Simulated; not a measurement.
# Molecular dynamics of ZrH3O3F (part 1 of 3)

ZrH3O3F, computed with RKS revPBE/def2-SVP.

The geometry comes from this level: PBE0-D4/def2-TZVP. Figures and captions count atoms from 1; the log counts them from 0 in places.

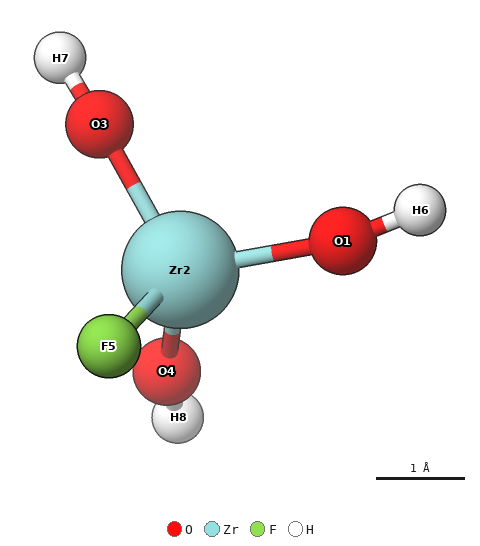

**Figure 1.** The starting structure (ball-and-stick view, seen at a tilt; atoms are numbered from 1 in the order of the input). Sticks mark near contacts. Bond lengths as drawn: F–Zr 1.92 Å, H–O 0.95 Å and O–Zr 1.92 Å.

Summary:

```tsv
quantity	value
outcome	finished
mean temperature over the second half	392 K
trajectory	50 steps, 25 fs
ensemble	nvt_langevin
temperature in the input	700 K
time step	0.5 fs
potential energy (last step)	−10185.7187 eV
SCF solution under orbital rotations (last step)	stable
largest force (length of the vector) (last step)	3.470 eV/Å
dipole moment (last step)	3.56 D
hardware	4 threads of Arm Neoverse V2, 23 GiB of memory available, shared host
wall time	47 s (CPU time 2.9 min)
peak memory	0.15 GiB
```

Notes:

So short a trajectory is not equilibrated. The logged temperature at the start can lie below the typed one, since it is counted over all degrees of freedom. The temperature stays far from the 700 K of the thermostat over the second half: the run isn't equilibrated.

The input:
```yaml
crystal:
  periodic: [false, false, false]
  atoms:
    - {symbol: O, position_ang: [-1.105518, 1.368508, 0.521258]}
    - {symbol: Zr, position_ang: [0.105328, 0.148953, -0.334767]}
    - {symbol: O, position_ang: [1.675656, -0.100409, 0.741665]}
    - {symbol: O, position_ang: [-0.758633, -1.535173, -0.656261]}
    - {symbol: F, position_ang: [0.633956, 0.897043, -2.023345]}
    - {symbol: H, position_ang: [-1.590060, 1.933068, 1.114652]}
    - {symbol: H, position_ang: [2.366677, -0.414186, 1.315879]}
    - {symbol: H, position_ang: [-1.327407, -2.297804, -0.679072]}
basis:
  gaussian: {orbitals: def2-SVP}
hamiltonian: {xc: {name: revPBE}}
md: {timestep: 0.5 fs, n_steps: 50, ensemble: nvt_langevin, temperature: 700, initial_velocities: maxwell_boltzmann, friction: 0.01, seed: 498}
```

Run as:
```bash
dft run in.yaml --threads 4 --pin off --events-out ev --progress --plain --max-ram 10444MiB
```

Output:
```
Functional definition: revPBE
  name "revPBE"
  cite "Zhang & Yang, Phys. Rev. Lett. 80, 890 (1998) doi:10.1103/PhysRevLett.80.890"
  cite "Perdew, Burke & Ernzerhof, Phys. Rev. Lett. 77, 3865 (1996) doi:10.1103/PhysRevLett.77.3865"
  parameter kappa = 1.245
  parameter beta = 0.06672455060314922
  exchange = pbe_x(kappa = kappa, mu = beta*pi^2/3)
  correlation = pbe_c(beta = beta)
1029 factors; their error is unknown
mean field evaluation 1: about -10167.3847 eV, gradient 1.0e2 eV
mean field evaluation 2: about -9965.0259 eV, gradient 3.0e2 eV
mean field evaluation 4: about -10184.3605 eV, gradient 3.3e1 eV
mean field evaluation 8: about -10186.1297 eV, gradient 1.0e-1 eV
mean field evaluation 16: about -10186.1029 eV, gradient 1.1e-4 eV
mean field -10186.10286006 eV, -374.3323757185 hartree, gradient 2.9e-5 eV, S^2 0.000000; 0 other end points of the search recorded, 0 dependent functions left out
the calculation of the forces begins
reference -10186.10296077 eV, -374.3323794197 hartree; 24, 24 occupied and 78, 78 virtual orbitals, 1029 factors
md step     0: t =     0.00 fs  T =   612.5 K  F+E_penalty+E_count = -10186.10286006 eV  E_kin = 0.633374 eV  (27 SCF iters)
these checks for a lower state are left out or cut short: starts, cluster_reference, orbital_swaps, neighbouring_geometries, increment
1029 factors; their error is unknown
mean field -10186.11983790 eV, -374.3329996427 hartree, gradient 2.0e-5 eV, S^2 0.000000; 0 other end points of the search recorded, 0 dependent functions left out
the calculation of the forces begins
reference -10186.11993857 eV, -374.3330033423 hartree; 24, 24 occupied and 78, 78 virtual orbitals, 1029 factors
md step     1: t =     0.50 fs  T =   674.7 K  F+E_penalty+E_count = -10186.11983790 eV  E_kin = 0.697683 eV  (28 SCF iters)
[... from here on the SCF iterations and repeated set-up lines of each step are left out, up to the last step ...]
md step     2: t =     1.00 fs  T =   668.5 K  F+E_penalty+E_count = -10186.10140260 eV  E_kin = 0.691305 eV  (28 SCF iters)
md step     3: t =     1.50 fs  T =   600.1 K  F+E_penalty+E_count = -10186.06272451 eV  E_kin = 0.620592 eV  (28 SCF iters)
md step     4: t =     2.00 fs  T =   552.1 K  F+E_penalty+E_count = -10186.02539131 eV  E_kin = 0.570882 eV  (27 SCF iters)
md step     5: t =     2.50 fs  T =   483.5 K  F+E_penalty+E_count = -10186.00065488 eV  E_kin = 0.499999 eV  (27 SCF iters)
md step     6: t =     3.00 fs  T =   495.7 K  F+E_penalty+E_count = -10185.99736986 eV  E_kin = 0.512596 eV  (27 SCF iters)
md step     7: t =     3.50 fs  T =   517.4 K  F+E_penalty+E_count = -10186.01926081 eV  E_kin = 0.535083 eV  (27 SCF iters)
md step     8: t =     4.00 fs  T =   587.3 K  F+E_penalty+E_count = -10186.05964246 eV  E_kin = 0.607357 eV  (28 SCF iters)
md step     9: t =     4.50 fs  T =   609.9 K  F+E_penalty+E_count = -10186.09749624 eV  E_kin = 0.630694 eV  (28 SCF iters)
md step    10: t =     5.00 fs  T =   654.9 K  F+E_penalty+E_count = -10186.11144971 eV  E_kin = 0.677213 eV  (28 SCF iters)
md step    11: t =     5.50 fs  T =   639.7 K  F+E_penalty+E_count = -10186.09289621 eV  E_kin = 0.661516 eV  (28 SCF iters)
md step    12: t =     6.00 fs  T =   584.4 K  F+E_penalty+E_count = -10186.04744969 eV  E_kin = 0.604268 eV  (28 SCF iters)
md step    13: t =     6.50 fs  T =   518.0 K  F+E_penalty+E_count = -10185.99478276 eV  E_kin = 0.535624 eV  (28 SCF iters)
md step    14: t =     7.00 fs  T =   542.9 K  F+E_penalty+E_count = -10185.96242382 eV  E_kin = 0.561451 eV  (27 SCF iters)
md step    15: t =     7.50 fs  T =   526.1 K  F+E_penalty+E_count = -10185.96723410 eV  E_kin = 0.544034 eV  (27 SCF iters)
md step    16: t =     8.00 fs  T =   554.1 K  F+E_penalty+E_count = -10185.99911671 eV  E_kin = 0.572971 eV  (27 SCF iters)
md step    17: t =     8.50 fs  T =   608.6 K  F+E_penalty+E_count = -10186.03803412 eV  E_kin = 0.629392 eV  (27 SCF iters)
md step    18: t =     9.00 fs  T =   624.1 K  F+E_penalty+E_count = -10186.05797856 eV  E_kin = 0.645361 eV  (28 SCF iters)
md step    19: t =     9.50 fs  T =   639.7 K  F+E_penalty+E_count = -10186.04343000 eV  E_kin = 0.661539 eV  (29 SCF iters)
md step    20: t =    10.00 fs  T =   548.9 K  F+E_penalty+E_count = -10186.00030598 eV  E_kin = 0.567607 eV  (27 SCF iters)
md step    21: t =    10.50 fs  T =   498.0 K  F+E_penalty+E_count = -10185.94536527 eV  E_kin = 0.514938 eV  (28 SCF iters)
md step    22: t =    11.00 fs  T =   510.9 K  F+E_penalty+E_count = -10185.89461999 eV  E_kin = 0.528330 eV  (27 SCF iters)
md step    23: t =    11.50 fs  T =   440.9 K  F+E_penalty+E_count = -10185.86604361 eV  E_kin = 0.455976 eV  (28 SCF iters)
md step    24: t =    12.00 fs  T =   431.5 K  F+E_penalty+E_count = -10185.86998284 eV  E_kin = 0.446159 eV  (28 SCF iters)
md step    25: t =    12.50 fs  T =   479.5 K  F+E_penalty+E_count = -10185.89644394 eV  E_kin = 0.495851 eV  (29 SCF iters)
md step    26: t =    13.00 fs  T =   473.2 K  F+E_penalty+E_count = -10185.93284503 eV  E_kin = 0.489278 eV  (29 SCF iters)
md step    27: t =    13.50 fs  T =   500.3 K  F+E_penalty+E_count = -10185.96178651 eV  E_kin = 0.517325 eV  (29 SCF iters)
md step    28: t =    14.00 fs  T =   508.8 K  F+E_penalty+E_count = -10185.96143672 eV  E_kin = 0.526135 eV  (29 SCF iters)
md step    29: t =    14.50 fs  T =   469.6 K  F+E_penalty+E_count = -10185.92139948 eV  E_kin = 0.485652 eV  (29 SCF iters)
md step    30: t =    15.00 fs  T =   426.2 K  F+E_penalty+E_count = -10185.85048274 eV  E_kin = 0.440712 eV  (29 SCF iters)
md step    31: t =    15.50 fs  T =   359.8 K  F+E_penalty+E_count = -10185.78307593 eV  E_kin = 0.372105 eV  (29 SCF iters)
md step    32: t =    16.00 fs  T =   339.8 K  F+E_penalty+E_count = -10185.75693656 eV  E_kin = 0.351430 eV  (29 SCF iters)
md step    33: t =    16.50 fs  T =   378.1 K  F+E_penalty+E_count = -10185.77802628 eV  E_kin = 0.390967 eV  (28 SCF iters)
md step    34: t =    17.00 fs  T =   431.1 K  F+E_penalty+E_count = -10185.82624963 eV  E_kin = 0.445744 eV  (29 SCF iters)
md step    35: t =    17.50 fs  T =   471.6 K  F+E_penalty+E_count = -10185.87060679 eV  E_kin = 0.487671 eV  (29 SCF iters)
md step    36: t =    18.00 fs  T =   455.5 K  F+E_penalty+E_count = -10185.88604054 eV  E_kin = 0.471017 eV  (29 SCF iters)
md step    37: t =    18.50 fs  T =   428.6 K  F+E_penalty+E_count = -10185.86485632 eV  E_kin = 0.443197 eV  (29 SCF iters)
md step    38: t =    19.00 fs  T =   456.9 K  F+E_penalty+E_count = -10185.81481252 eV  E_kin = 0.472450 eV  (28 SCF iters)
md step    39: t =    19.50 fs  T =   410.4 K  F+E_penalty+E_count = -10185.75409382 eV  E_kin = 0.424401 eV  (28 SCF iters)
md step    40: t =    20.00 fs  T =   297.9 K  F+E_penalty+E_count = -10185.70585065 eV  E_kin = 0.308097 eV  (29 SCF iters)
md step    41: t =    20.50 fs  T =   268.9 K  F+E_penalty+E_count = -10185.68739783 eV  E_kin = 0.278112 eV  (29 SCF iters)
md step    42: t =    21.00 fs  T =   273.1 K  F+E_penalty+E_count = -10185.70021880 eV  E_kin = 0.282425 eV  (29 SCF iters)
md step    43: t =    21.50 fs  T =   306.6 K  F+E_penalty+E_count = -10185.73609526 eV  E_kin = 0.317047 eV  (29 SCF iters)
md step    44: t =    22.00 fs  T =   375.6 K  F+E_penalty+E_count = -10185.78493921 eV  E_kin = 0.388373 eV  (29 SCF iters)
md step    45: t =    22.50 fs  T =   419.7 K  F+E_penalty+E_count = -10185.82744561 eV  E_kin = 0.434007 eV  (29 SCF iters)
md step    46: t =    23.00 fs  T =   434.9 K  F+E_penalty+E_count = -10185.84297916 eV  E_kin = 0.449685 eV  (29 SCF iters)
md step    47: t =    23.50 fs  T =   367.4 K  F+E_penalty+E_count = -10185.82243054 eV  E_kin = 0.379950 eV  (29 SCF iters)
md step    48: t =    24.00 fs  T =   323.2 K  F+E_penalty+E_count = -10185.77635986 eV  E_kin = 0.334217 eV  (29 SCF iters)
md step    49: t =    24.50 fs  T =   267.1 K  F+E_penalty+E_count = -10185.73273605 eV  E_kin = 0.276188 eV  (29 SCF iters)
these checks for a lower state are left out or cut short: starts, cluster_reference, orbital_swaps, neighbouring_geometries, increment
1029 factors; their error is unknown
mean field -10185.71862594 eV, -374.3182553754 hartree, gradient 2.7e-5 eV, S^2 0.000000; 0 other end points of the search recorded, 0 dependent functions left out
the calculation of the forces begins
reference -10185.71872752 eV, -374.3182591083 hartree; 24, 24 occupied and 78, 78 virtual orbitals, 1029 factors
1029 factors; their error is unknown
mean field evaluation 416: about -10185.7477 eV, gradient 4.2e-1 eV
mean field -10185.71862594 eV, -374.3182553754 hartree, gradient 2.7e-5 eV, S^2 0.000000; 1 other end points of the search recorded, 0 dependent functions left out
the calculation of the forces begins
reference -10185.71872752 eV, -374.3182591083 hartree; 24, 24 occupied and 78, 78 virtual orbitals, 1029 factors
md step    50: t =    25.00 fs  T =   264.1 K  F+E_penalty+E_count = -10185.71862594 eV  E_kin = 0.273112 eV  (29 SCF iters)
```

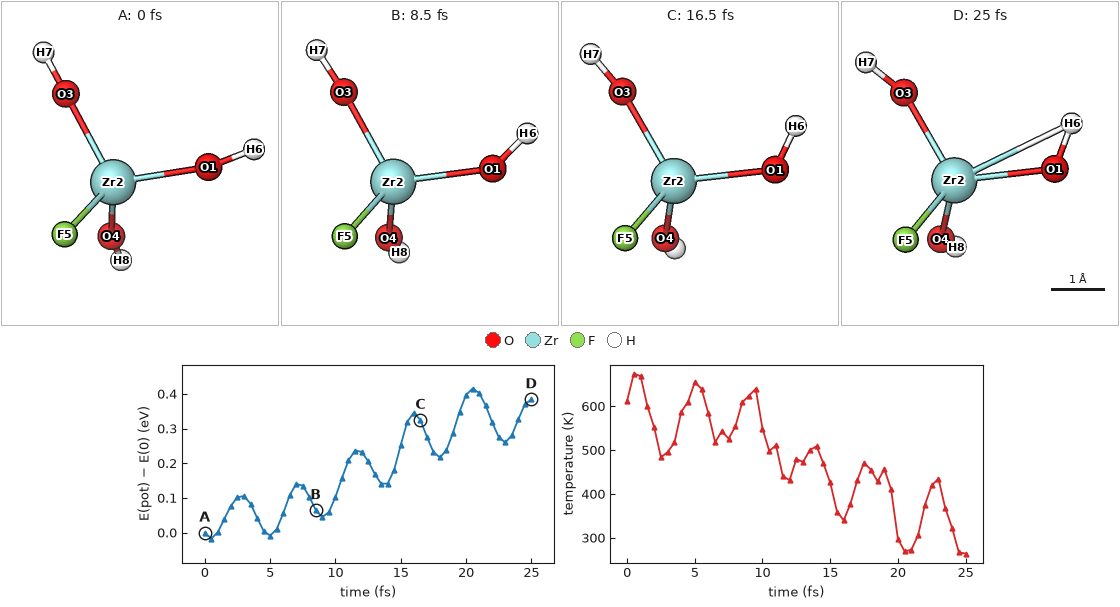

**Figure 2.** Frames of the molecular dynamics (ball-and-stick, seen at a tilt) above the curves, on which the letters mark them. The trajectory kept here has 51 frames over 25 fs. The temperature starts at 612 K, ranges from 264 to 675 K and averages 392 K over the second half. The potential energy ends 0.384 eV above its first value. After an unweighted best fit of the last frame on the first, the root-mean-square displacement is 0.26 Å.

```
Total energy: -10185.71872752 eV, -374.3182591083 hartree
Atom 0 at    -1.178494     1.607204     0.381575 Å, force     0.439885    -2.186063    -2.659075 eV/Å
Atom 1 at     0.103329     0.168803    -0.298588 Å, force    -0.278117     0.159871    -1.221025 eV/Å
Atom 2 at     1.604392    -0.264636     0.886700 Å, force    -1.064614     0.442193    -0.239961 eV/Å
Atom 3 at    -0.669639    -1.574176    -0.775508 Å, force     1.355079     2.369734    -0.383409 eV/Å
Atom 4 at     0.669514     0.764829    -2.085118 Å, force    -0.081471    -0.114568     0.893015 eV/Å
Atom 5 at    -0.997849     1.964804     1.215013 Å, force     0.310138     1.341357     2.692070 eV/Å
Atom 6 at     2.549975    -0.236925     1.010123 Å, force     0.808706    -0.049606     0.172212 eV/Å
Atom 7 at    -1.206326    -2.267394    -0.476830 Å, force    -1.489607    -1.962918     0.746174 eV/Å
Dipole moment:     0.193669    -0.167830     0.695212 e Å
```

Trajectory as extended XYZ (Å, eV, eV/Å), 51 frames, from step=0 to step=50:
```
8
Properties=species:S:1:pos:R:3:forces:R:3 step=0 time_fs=0.0 energy=-10186.10286 temperature=612.5
O    -1.1055    1.3685    0.5213    0.0266  -0.0740  -0.1882
Zr    0.1053    0.1490   -0.3348    0.0131   0.0180  -0.0385
O     1.6757   -0.1004    0.7417   -0.0732   0.1484  -0.1222
O    -0.7586   -1.5352   -0.6563    0.1670   0.0953  -0.0682
F     0.6340    0.8970   -2.0233    0.1551   0.2189  -0.4943
H    -1.5901    1.9331    1.1147   -0.4087   0.4633   0.4714
H     2.3667   -0.4142    1.3159    0.5714  -0.2377   0.4685
H    -1.3274   -2.2978   -0.6791   -0.4512  -0.6320  -0.0284
8
Properties=species:S:1:pos:R:3:forces:R:3 step=1 time_fs=0.5 energy=-10186.11984 temperature=674.7
O    -1.1089    1.3742    0.5174   -0.4089   0.4480   0.3827
Zr    0.1057    0.1488   -0.3342   -0.0089   0.1376  -0.0063
O     1.6740   -0.1030    0.7451    0.4114  -0.0661   0.2808
O    -0.7574   -1.5327   -0.6590   -0.2986  -0.5457  -0.0904
F     0.6351    0.8931   -2.0256    0.1517   0.2064  -0.4651
H    -1.5842    1.9518    1.1349    0.0915  -0.1256  -0.1454
H     2.3809   -0.4143    1.3219    0.0720  -0.0172   0.0546
H    -1.3391   -2.3028   -0.6711   -0.0102  -0.0375  -0.0109
8
Properties=species:S:1:pos:R:3:forces:R:3 step=2 time_fs=1.0 energy=-10186.10140 temperature=668.5
O    -1.1123    1.3798    0.5136   -0.7558   0.9094   0.9086
Zr    0.1061    0.1486   -0.3336   -0.0176   0.2645   0.0214
O     1.6726   -0.1058    0.7483    0.8381  -0.2426   0.6256
O    -0.7560   -1.5301   -0.6619   -0.7431  -1.1468  -0.0952
F     0.6365    0.8893   -2.0281    0.1460   0.1915  -0.4301
H    -1.5765    1.9710    1.1557    0.5010  -0.6529  -0.7153
H     2.3952   -0.4126    1.3278   -0.3743   0.1664  -0.3030
H    -1.3502   -2.3082   -0.6608    0.4058   0.5106  -0.0120
8
Properties=species:S:1:pos:R:3:forces:R:3 step=3 time_fs=1.5 energy=-10186.06272 temperature=600.1
O    -1.1157    1.3856    0.5097   -0.9387   1.1994   1.2707
Zr    0.1065    0.1483   -0.3332   -0.0072   0.3949   0.0550
O     1.6720   -0.1087    0.7513    1.1457  -0.3614   0.8679
O    -0.7547   -1.5274   -0.6646   -1.1322  -1.6664  -0.0836
F     0.6378    0.8853   -2.0308    0.1383   0.1751  -0.3918
H    -1.5662    1.9859    1.1746    0.7467  -1.0098  -1.1204
H     2.4087   -0.4101    1.3322   -0.7168   0.2943  -0.5674
H    -1.3600   -2.3133   -0.6503    0.7641   0.9738  -0.0303
8
Properties=species:S:1:pos:R:3:forces:R:3 step=4 time_fs=2.0 energy=-10186.02539 temperature=552.1
O    -1.1192    1.3914    0.5058   -0.9796   1.3207   1.4639
Zr    0.1070    0.1480   -0.3329    0.0070   0.5088   0.0944
O     1.6719   -0.1117    0.7546    1.3301  -0.4231   1.0034
O    -0.7539   -1.5248   -0.6675   -1.4228  -2.0513  -0.0608
F     0.6390    0.8813   -2.0333    0.1317   0.1610  -0.3577
H    -1.5536    1.9956    1.1900    0.8496  -1.1964  -1.3541
H     2.4217   -0.4060    1.3332   -0.9458   0.3666  -0.7314
H    -1.3676   -2.3171   -0.6409    1.0297   1.3136  -0.0577
```
